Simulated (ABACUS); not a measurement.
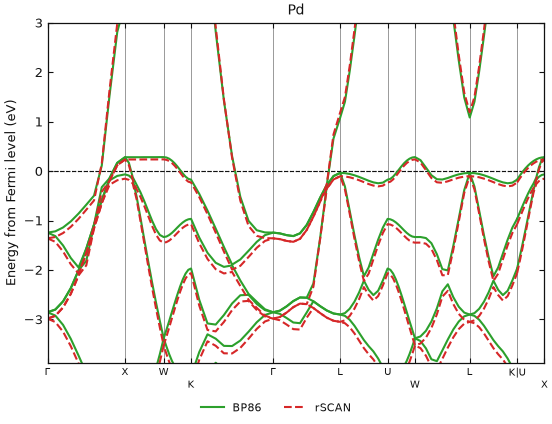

Band structures of fcc Pd, space group Fm-3m, 1 atom in the primitive cell (cubic a = 3.893 Å), by two methods on the same cell. Each is counted from its own Fermi level.

Q: What changes from one method to the other?

A: Both give a metal. Levels within 1 eV of the Fermi level differ by 0.07 eV on average and by 0.11 eV at most (between W and K). Filled levels 1 to 5 eV under it lie 0.14 eV deeper on average in rSCAN than in BP86.

Settings. BP86: SSSP 1.3 efficiency PBE, no spin polarisation, no spin-orbit coupling, 748 eV cutoff, Fermi-Dirac smearing of 0.05 eV (ABACUS 3.10.1). rSCAN: SG15 ONCV 1.2 PBE, no spin polarisation, no spin-orbit coupling, 1293 eV cutoff, Fermi-Dirac smearing of 0.05 eV (ABACUS 3.10.1).

The density is read from an earlier self-consistent run, whose mesh may be coarse. The potentials were made for another functional.

Wall times: BP86 band structure, 1.9 s on 4 MPI ranks of AMD EPYC 7R13 (Zen 3); rSCAN band structure, 19 s on 4 MPI ranks of Intel Xeon Platinum 8559C (Emerald Rapids). The times give a sense of scale, and aren't a controlled comparison. The hosts were shared with other jobs, which can slow a run.
